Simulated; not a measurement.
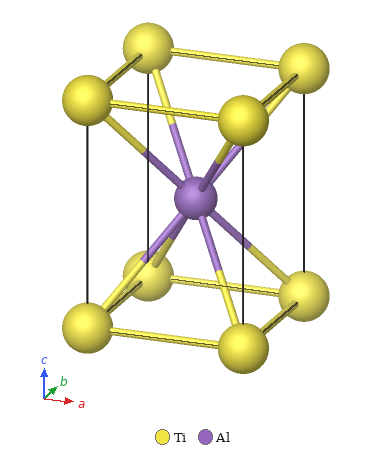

Shown here is a ball-and-stick view of the crystal, taken from a general direction. Atoms at the boundary of the conventional unit cell (the box) are drawn once for each face, edge or corner they touch.

Summary of the structure:

This is TiAl. Space group: P4/mmm (No. 123). Lattice: primitive tetragonal. It belongs to the family called CuAu (L1₀) type. Content of the cell: 1 Ti, 1 Al (Z = 1). The neighbours of Ti are eight Al and four Ti in a cuboctahedral arrangement. Al bonds to eight Ti and four Al in a cuboctahedral arrangement. The bonds build a three-dimensional framework.

Provenance: a structure as deposited in the Crystallography Open Database. It was relaxed with the program, DFT LDA, scalar-relativistic, plane waves, PAW under a constraint or pressure on the cell, so some stress remains.

At this level of theory the cell isn't at rest (compressed, at 8 GPa), so its distances can differ from those at equilibrium, the more so the softer the solid.

Time and hardware: the LDA cell relaxation behind this (2 atoms in its input) needed 43 s of wall time on one thread of Intel Xeon Platinum 8259CL (Skylake/Cascade Lake), with a peak memory of 0.46 GiB. The host was shared, and the program was a development build.
